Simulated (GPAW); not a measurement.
Diamond (Fd-3m, 2 atoms a cell), treated twice.

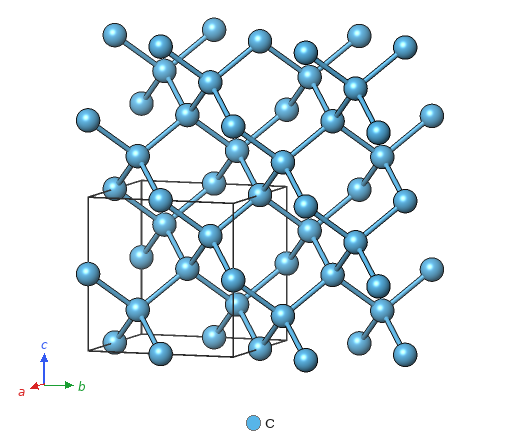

The structure (carbon blue). 1×2×2 conventional cells are drawn. Some periodic images of atoms are drawn too.

```xyz
2
Lattice="0.0000 1.7834 1.7834 1.7834 0.0000 1.7834 1.7834 1.7834 0.0000" Properties=species:S:1:pos:R:3 pbc="T T T"
C     0.0000    0.0000    0.0000
C     0.8917    0.8917    0.8917
```

The cell and positions come from the Crystallography Open Database and are kept as given unless a step says otherwise.

The first (GPAW, G0W0 on LDA, PAW, 8×8×8 mesh, 78 bands, screening to 210 eV, Godby-Needs plasmon pole) moved the gap on the mesh from 4.10 eV to 5.41 eV.

What gap does the second give (GPAW, one-shot HSE06 on LDA, PAW, 8×8×8 mesh, static)?

5.30 eV, that is −0.11 eV from the first. A hybrid holds a fixed share of exchange, and no screening is computed.

Wall times in the study that this comes from, which may hold more runs than are used here (GPAW, C, 2 atoms, cutoff 600 eV), all on 8 MPI ranks of Intel Xeon 6975P-C (Granite Rapids), shared host:

| run | level | k-mesh | bands | screening cutoff | frequencies | wall time |
| --- | --- | --- | --- | --- | --- | --- |
| SCF | LDA | 12×12×12 | – | – | – | 2.8 s |
| states at fixed density | LDA | 8×8×8 | 178 | – | – | 2.8 s |
| G0W0 | LDA | 8×8×8 | 78 | 210 eV | plasmon pole | 24 s |
| hybrid levels | HSE06 on LDA | 8×8×8 | – | – | – | 2.5 s |

Each time is that of one step. Some steps read the files of earlier runs, which need not all be listed here.

[Paths, hosts, dates, memory and timing lines, banners, echoed tables and standing remarks are left out of the program output.]

[Logs are printed without paths, hosts, clocks, repeated set-up lines and the standing remarks that a program may print on its own settings, such as how far it seeks lower states.]

[Runs of the session that timed out or met a known fault of the program may be left out.]

[Hosts, paths, dates, database ids (printed as entryN), source tags and the programs' standing remarks are cut or masked in the printed files.]
